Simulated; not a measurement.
## Two runs on LiAl$_{3}$Ga$_{3}$As$_{6}$

System: LiAl$_{3}$Ga$_{3}$As$_{6}$ (defect cell, 13 atoms in the cell, total charge +1).
Method of the first run: DFT PBEsol, scalar-relativistic, plane waves, PAW, PAW set soft_1, no spin polarisation.

The structure derives from a Materials Project entry. Text and figures count atoms from 1; the logs count them from 0 in places.

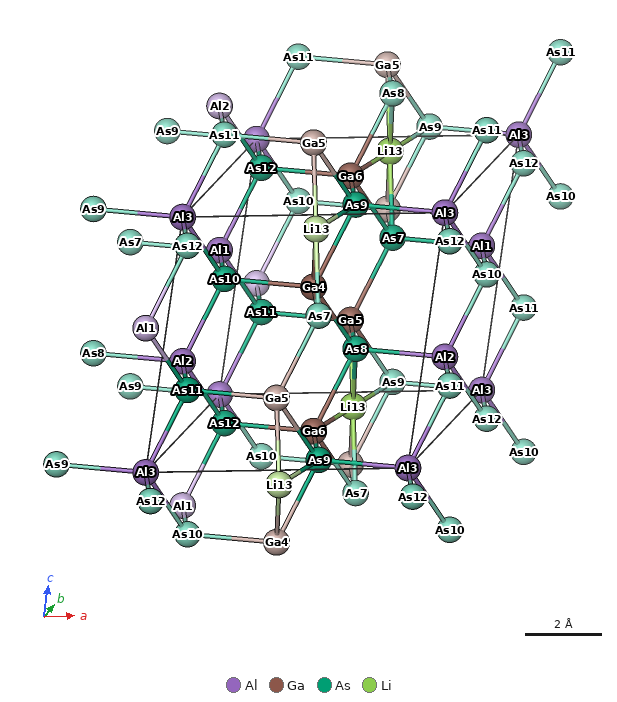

Fig. 1: The input geometry (ball-and-stick view of the cell of the calculation, seen slightly off an axis; neighbours outside the cell are drawn fainter; atoms are numbered from 1 in the order of the input). Near neighbours in the crystal (not all of them lie inside the picture): Al has 4 As at 2.45 to 2.46 Å; Ga has 4 As at 2.45 to 2.46 Å and 1 Li at 2.35 Å; As has 1 Al at 2.46 Å, 3 Ga at 2.46 Å and 1 Li at 2.35 Å; As has 3 Al at 2.45 Å and 1 Ga at 2.45 Å; Li has 3 As at 2.35 Å and 3 Ga at 2.35 Å.

**The input, the first run**
```yaml
crystal:
  lattice:
    - [-2.0043598364, -1.1572176911, -6.5436546976]
    - [-6.0130795093, -3.4716530734, 0.0]
    - [-6.0130795093, 3.4716530734, 0.0]
  atoms:
    - { symbol: Al, position: [0.0007067391, 0.666431087, 0.6666666667] }
    - { symbol: Al, position: [0.0007067391, 0.3330977536, 0.3333333333] }
    - { symbol: Al, position: [0.0007067391, 0.9997644203, 0.0] }
    - { symbol: Ga, position: [0.4996101919, 0.1667966027, 0.6666666667] }
    - { symbol: Ga, position: [0.4996101919, 0.8334632694, 0.3333333333] }
    - { symbol: Ga, position: [0.4996101919, 0.500129936, 0.0] }
    - { symbol: As, position: [0.6250078732, 0.7916640423, 0.6666666667] }
    - { symbol: As, position: [0.6250078732, 0.4583307089, 0.3333333333] }
    - { symbol: As, position: [0.6250078732, 0.1249973756, 0.0] }
    - { symbol: As, position: [0.1246721957, 0.2917759348, 0.6666666667] }
    - { symbol: As, position: [0.1246721957, 0.9584426014, 0.3333333333] }
    - { symbol: As, position: [0.1246721957, 0.6251092681, 0.0] }
    - { symbol: Li, position: [0.5621981457, -0.1872000531, 0.9998006712] }
total_charge: 1
basis:
  ecutwfc: 420
kpoints:
  mp_grid: { grid: [4, 4, 4] }
hamiltonian:
  xc: pbesol
  pseudopotentials: { kind: paw, paw: { folder: soft_1 } }
scf:
  occupations: { method: gaussian, width: 0.05 }
output:
  forces: true
  stress: true
  eigenvalues: true
  write_density: true
  write_potential: true
  elf: true
  volumetric_format: npy
```

Command:
```bash
dft run input.yaml --threads 4 --pin off --max-ram 8192MiB --backend cpu --events-out ev --progress --plain --runs-dir out
```

Hardware: 4 threads of Arm Neoverse V1, 24 GiB of memory available, shared host.

**Output, shortened to warnings, some set-up lines, iterations and results (the first run)**
```
Warning: [file] the record states the generating functional pbe (its physics header spells it `PBE`), which answers neither for hamiltonian.xc's functional nor for the pbesol family's — results may be inconsistent (PPs are generated against a specific XC)
Warning: [file] the record states the generating functional pbe (its physics header spells it `PBE`), which answers neither for hamiltonian.xc's functional nor for the pbesol family's — results may be inconsistent (PPs are generated against a specific XC)
Warning: [file] the record states the generating functional pbe (its physics header spells it `PBE`), which answers neither for hamiltonian.xc's functional nor for the pbesol family's — results may be inconsistent (PPs are generated against a specific XC)
Warning: [file] the record states the generating functional pbe (its physics header spells it `PBE`), which answers neither for hamiltonian.xc's functional nor for the pbesol family's — results may be inconsistent (PPs are generated against a specific XC)
Basis set: ecut = 420 eV, 5345 PW (Γ), exchange–correlation on 96×96×96 points (8 copies of the dense FFT grid, shifted against one another)
Symmetry: 1 space group operations
k-points: 36 of 64 (time reversal used)
Initial density: superposition of atomic densities (chi_scale 0.1, normalization cell, long waves kept (reshape's long-wave potential 0.06 eV rms))
[...]
SCF iter   1: F=—  HF=-41899.378888 eV  |F-HF|=—  |Δ(HF+E_count)|=         —  Δρ=5.59e-2  dr2=9.41e0  ethr=3.10e-3  ⟨swp⟩=6.1  Hψ=11491  notcnv=0  defer=20
SCF iter   2: F=—  HF=-41896.955673 eV  |F-HF|=—  |Δ(HF+E_count)|=    2.42e0  Δρ=2.57e-2  dr2=1.94e0  ethr=3.10e-3  ⟨swp⟩=3.0  Hψ=5338  notcnv=0  defer=283
SCF iter   3: F=—  HF=-41896.317836 eV  |F-HF|=—  |Δ(HF+E_count)|=   6.38e-1  Δρ=7.61e-3  dr2=1.78e-1  ethr=1.39e-3  ⟨swp⟩=3.0  Hψ=4560  notcnv=0  defer=283
SCF iter   4: F=—  HF=-41896.238792 eV  |F-HF|=—  |Δ(HF+E_count)|=   7.90e-2  Δρ=3.31e-3  dr2=2.52e-2  ethr=1.27e-4  ⟨swp⟩=3.2  Hψ=5166  notcnv=0  defer=272
SCF iter   5: F=—  HF=-41896.243040 eV  |F-HF|=—  |Δ(HF+E_count)|=   4.25e-3  Δρ=8.34e-4  dr2=2.73e-3  ethr=1.80e-5  ⟨swp⟩=2.0  Hψ=4399  notcnv=0  defer=272
SCF iter   6: F=—  HF=-41896.243918 eV  |F-HF|=—  |Δ(HF+E_count)|=   8.79e-4  Δρ=2.99e-4  dr2=3.35e-4  ethr=1.95e-6  ⟨swp⟩=2.0  Hψ=5236  notcnv=0  defer=272
SCF iter   7: F=—  HF=-41896.243996 eV  |F-HF|=—  |Δ(HF+E_count)|=   7.78e-5  Δρ=1.24e-4  dr2=3.69e-5  ethr=2.39e-7  ⟨swp⟩=2.1  Hψ=5314  notcnv=0  defer=264
SCF iter   8: F=—  HF=-41896.244142 eV  |F-HF|=—  |Δ(HF+E_count)|=   1.46e-4  Δρ=3.70e-5  dr2=4.58e-6  ethr=2.63e-8  ⟨swp⟩=2.0  Hψ=4767  notcnv=0  defer=264
SCF iter   9: F=—  HF=-41896.244146 eV  |F-HF|=—  |Δ(HF+E_count)|=   3.89e-6  Δρ=6.93e-6  dr2=1.54e-7  ethr=3.27e-9  ⟨swp⟩=2.0  Hψ=4742  notcnv=0  defer=264
SCF iter  10: F=-41896.244146 eV  HF=-41896.244146 eV  |F-HF|=7.86e-10  |Δ(HF+E_count)|=   1.17e-7  Δρ=2.44e-6  dr2=1.46e-8  ethr=7.14e-11  ⟨swp⟩=15.7  Hψ=23955  notcnv=0
SCF 1 converged in 10 iterations: F = -41896.244146 eV  dr2 = 1.46e-8
SCF converged after 10 iterations
Free energy (F): -41896.244146 eV
Harris-Foulkes:  -41896.244146 eV  (|F-HF|=7.86e-10)
Internal energy: -41896.244146 eV  (E = F + TS)
E sigma→0 (E₀):  -41896.244146 eV
Fermi energy:    7.403413 eV
--- Per-component energies (eV) ---
  E_band       = -1870.977809
  E_kinetic    = 1003.206889
  E_local      = -19346.867519  (includes V_loc(G=0)·N_el)
  E_nonlocal   = -2617.345715
  E_hartree    = 10860.291464
  E_xc         = -723.274278
  E_vxc        = -702.283220  (∫ρ·V_xc dr)
  E_paw        = -19076.113129  (= ΣΔE_a)
  E_vpaw       = -1928.274899  (= ΣTr[D̂ρ^β])
  E_aug_tail   = -0.000512  (compensation charges beyond the density's cutoff)
  E_ewald      = -12004.586281
  E_core_change = 8.444936  (= ΣΔE_core)
  E_smearing   = -0.000000  (= −TS)
  E_closure    = -0.000000  (closes the sum)
  E_deformation_potential = 13.811687  (in the stress; not in F)
  Σ components = -41896.244146   (vs F -41896.244146, Δ=0.00e0)
--- Forces (eV/Å), atoms counted from 1 ---
  atom   1  Al    -0.00588527     0.00482468    -0.37210401
  atom   2  Al     0.00152887    -0.00740620    -0.37166612
  atom   3  Al     0.00792299     0.00462929    -0.28093581
  atom   4  Ga    -0.00020716    -1.20752112     0.63370142
  atom   5  Ga    -1.03908628     0.60048549     0.63251896
  atom   6  Ga     1.04281407     0.60277583     0.61698473
  atom   7  As     0.67924025    -0.39321757    -0.31259087
  atom   8  As    -0.00133691     0.77777176    -0.31155231
  atom   9  As    -0.68146267    -0.39302362    -0.31181461
  atom  10  As    -0.00039122     0.02352251     0.08434317
  atom  11  As     0.01991608    -0.01203178     0.08433985
  atom  12  As    -0.02187272    -0.01267730     0.04486931
  atom  13  Li    -0.00118308     0.01186663    -0.13610250
  max |Σ_I F_I| component: 8.80e-6 eV/Å
--- Stress (GPa, compression-positive) ---
        4.862116       0.000135      -0.008158
        0.000135       4.862627      -0.004327
       -0.008158      -0.004317       1.986359
  P = ⅓ Tr σ = 3.9037 GPa (39.037 kbar)
```

The second run used a changed input.

**The two runs side by side**

```csv
quantity,the first run,the second run
outcome,converged,converged
free energy per atom (eV),−3222.7880,−3222.8095
gap on the mesh (eV),0.63,0.71
largest force (eV/Å),1.364,2.846
SCF iterations,10,10
irreducible k-points,36,36
plane waves at Γ,5345,5345
wall time (shared host),37 s,37 s
```

What was changed in the input?

The change (lines with − go, lines with + come):
```diff
-    - { symbol: Li, position: [0.5621981457, -0.1872000531, 0.9998006712] }
+    - { symbol: Li, position: [0.7288648123, -0.2983111642, 1.0553562268] }
```

With the same functional and potentials, the second run lies 21.5 meV per atom lower. The gap on the mesh goes from 0.63 to 0.71 eV. The largest force goes from 1.364 to 2.846 eV/Å. The number of SCF iterations is the same.

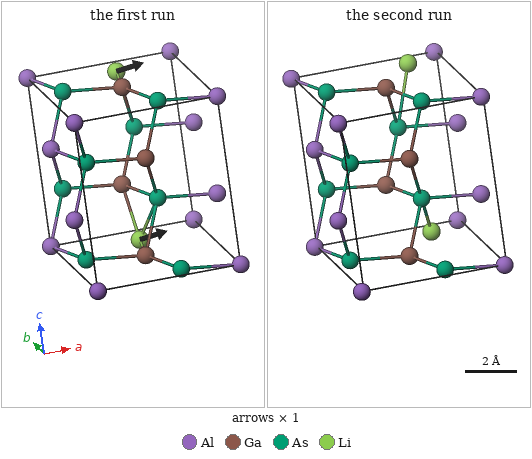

Fig. 2: The two input geometries at one scale (ball-and-stick view of the cell of the calculation, seen slightly off an axis). The black arrows on the first give the shifts of the atoms relative to the cell, at true length. The atom that moves furthest is the Li atom (1.16 Å). As and Al and Ga stay in place. The cell stays as it was. Among the contacts that change: As–Li 3.681 → 2.618 Å, Ga–Li 2.349 → 3.088 Å, As–Li 2.352 → 2.046 Å, Ga–Li 2.351 → 2.620 Å.

**Output, shortened to warnings, some set-up lines, iterations and results (the second run)**
```
Warning: [file] the record states the generating functional pbe (its physics header spells it `PBE`), which answers neither for hamiltonian.xc's functional nor for the pbesol family's — results may be inconsistent (PPs are generated against a specific XC)
Warning: [file] the record states the generating functional pbe (its physics header spells it `PBE`), which answers neither for hamiltonian.xc's functional nor for the pbesol family's — results may be inconsistent (PPs are generated against a specific XC)
Warning: [file] the record states the generating functional pbe (its physics header spells it `PBE`), which answers neither for hamiltonian.xc's functional nor for the pbesol family's — results may be inconsistent (PPs are generated against a specific XC)
Warning: [file] the record states the generating functional pbe (its physics header spells it `PBE`), which answers neither for hamiltonian.xc's functional nor for the pbesol family's — results may be inconsistent (PPs are generated against a specific XC)
Basis set: ecut = 420 eV, 5345 PW (Γ), exchange–correlation on 96×96×96 points (8 copies of the dense FFT grid, shifted against one another)
Symmetry: 1 space group operations
k-points: 36 of 64 (time reversal used)
Initial density: superposition of atomic densities (chi_scale 0.1, normalization cell, long waves kept (reshape's long-wave potential 0.04 eV rms))
[...]
SCF iter   1: F=—  HF=-41899.405930 eV  |F-HF|=—  |Δ(HF+E_count)|=         —  Δρ=5.64e-2  dr2=8.22e0  ethr=3.10e-3  ⟨swp⟩=6.3  Hψ=11425  notcnv=0  defer=21
SCF iter   2: F=—  HF=-41897.223313 eV  |F-HF|=—  |Δ(HF+E_count)|=    2.18e0  Δρ=2.58e-2  dr2=1.89e0  ethr=3.10e-3  ⟨swp⟩=3.0  Hψ=5302  notcnv=0  defer=291
SCF iter   3: F=—  HF=-41896.605640 eV  |F-HF|=—  |Δ(HF+E_count)|=   6.18e-1  Δρ=7.17e-3  dr2=1.53e-1  ethr=1.35e-3  ⟨swp⟩=3.0  Hψ=4491  notcnv=0  defer=291
SCF iter   4: F=—  HF=-41896.516863 eV  |F-HF|=—  |Δ(HF+E_count)|=   8.88e-2  Δρ=3.17e-3  dr2=2.43e-2  ethr=1.09e-4  ⟨swp⟩=2.7  Hψ=5887  notcnv=0  defer=290
SCF iter   5: F=—  HF=-41896.523743 eV  |F-HF|=—  |Δ(HF+E_count)|=   6.88e-3  Δρ=7.67e-4  dr2=2.40e-3  ethr=1.74e-5  ⟨swp⟩=2.0  Hψ=4511  notcnv=0  defer=290
SCF iter   6: F=—  HF=-41896.523529 eV  |F-HF|=—  |Δ(HF+E_count)|=   2.14e-4  Δρ=3.41e-4  dr2=3.90e-4  ethr=1.72e-6  ⟨swp⟩=2.0  Hψ=5218  notcnv=0  defer=290
SCF iter   7: F=—  HF=-41896.523704 eV  |F-HF|=—  |Δ(HF+E_count)|=   1.74e-4  Δρ=1.15e-4  dr2=3.73e-5  ethr=2.79e-7  ⟨swp⟩=2.0  Hψ=5282  notcnv=0  defer=290
SCF iter   8: F=—  HF=-41896.523850 eV  |F-HF|=—  |Δ(HF+E_count)|=   1.46e-4  Δρ=2.62e-5  dr2=2.70e-6  ethr=2.66e-8  ⟨swp⟩=2.0  Hψ=4211  notcnv=0  defer=290
SCF iter   9: F=—  HF=-41896.523852 eV  |F-HF|=—  |Δ(HF+E_count)|=   2.08e-6  Δρ=1.05e-5  dr2=3.33e-7  ethr=1.93e-9  ⟨swp⟩=2.0  Hψ=5218  notcnv=0  defer=290
SCF iter  10: F=-41896.523852 eV  HF=-41896.523852 eV  |F-HF|=1.36e-8  |Δ(HF+E_count)|=   2.03e-7  Δρ=3.28e-6  dr2=2.21e-8  ethr=7.14e-11  ⟨swp⟩=15.8  Hψ=29286  notcnv=0
SCF 1 converged in 10 iterations: F = -41896.523852 eV  dr2 = 2.21e-8
SCF converged after 10 iterations
Free energy (F): -41896.523852 eV
Harris-Foulkes:  -41896.523852 eV  (|F-HF|=1.36e-8)
Internal energy: -41896.523852 eV  (E = F + TS)
E sigma→0 (E₀):  -41896.523852 eV
Fermi energy:    7.400465 eV
--- Per-component energies (eV) ---
  E_band       = -1867.784127
  E_kinetic    = 1002.628166
  E_local      = -19225.963008  (includes V_loc(G=0)·N_el)
  E_nonlocal   = -2616.891970
  E_hartree    = 10801.991345
  E_xc         = -722.844843
  E_vxc        = -701.743474  (∫ρ·V_xc dr)
  E_paw        = -19077.038611  (= ΣΔE_a)
  E_vpaw       = -1929.796158  (= ΣTr[D̂ρ^β])
  E_aug_tail   = -0.000513  (compensation charges beyond the density's cutoff)
  E_ewald      = -12066.849353
  E_core_change = 8.444936  (= ΣΔE_core)
  E_smearing   = -0.000000  (= −TS)
  E_closure    = 0.000000  (closes the sum)
  E_deformation_potential = 13.811687  (in the stress; not in F)
  Σ components = -41896.523852   (vs F -41896.523852, Δ=0.00e0)
--- Forces (eV/Å), atoms counted from 1 ---
  atom   1  Al     0.21282963    -0.11341625    -0.31119764
  atom   2  Al    -0.00199463     0.54626717    -0.71888375
  atom   3  Al    -0.20822770    -0.14830538    -0.31831345
  atom   4  Ga     0.01339059    -0.00230917     0.41609612
  atom   5  Ga    -0.36761842     0.06613173     0.65847886
  atom   6  Ga     0.36222925     0.09898689     0.38765271
  atom   7  As     0.11959851    -0.11170310    -0.04329833
  atom   8  As     0.00866882     2.55759683     0.82215463
  atom   9  As    -0.13574909    -0.13943358    -0.06010410
  atom  10  As     0.00354428    -0.05009849     0.03780802
  atom  11  As    -0.00768860     0.02410378     0.02730998
  atom  12  As     0.00006038    -0.02584845    -0.00361791
  atom  13  Li     0.00096291    -2.70199116    -0.89409255
  max |Σ_I F_I| component: 1.92e-5 eV/Å
--- Stress (GPa, compression-positive) ---
        2.800833      -0.003257      -0.004150
       -0.003257       5.254898       0.716994
       -0.004150       0.717004       2.807190
  P = ⅓ Tr σ = 3.6210 GPa (36.210 kbar)
```

For both runs: Warnings: the PAW datasets were made with another functional.
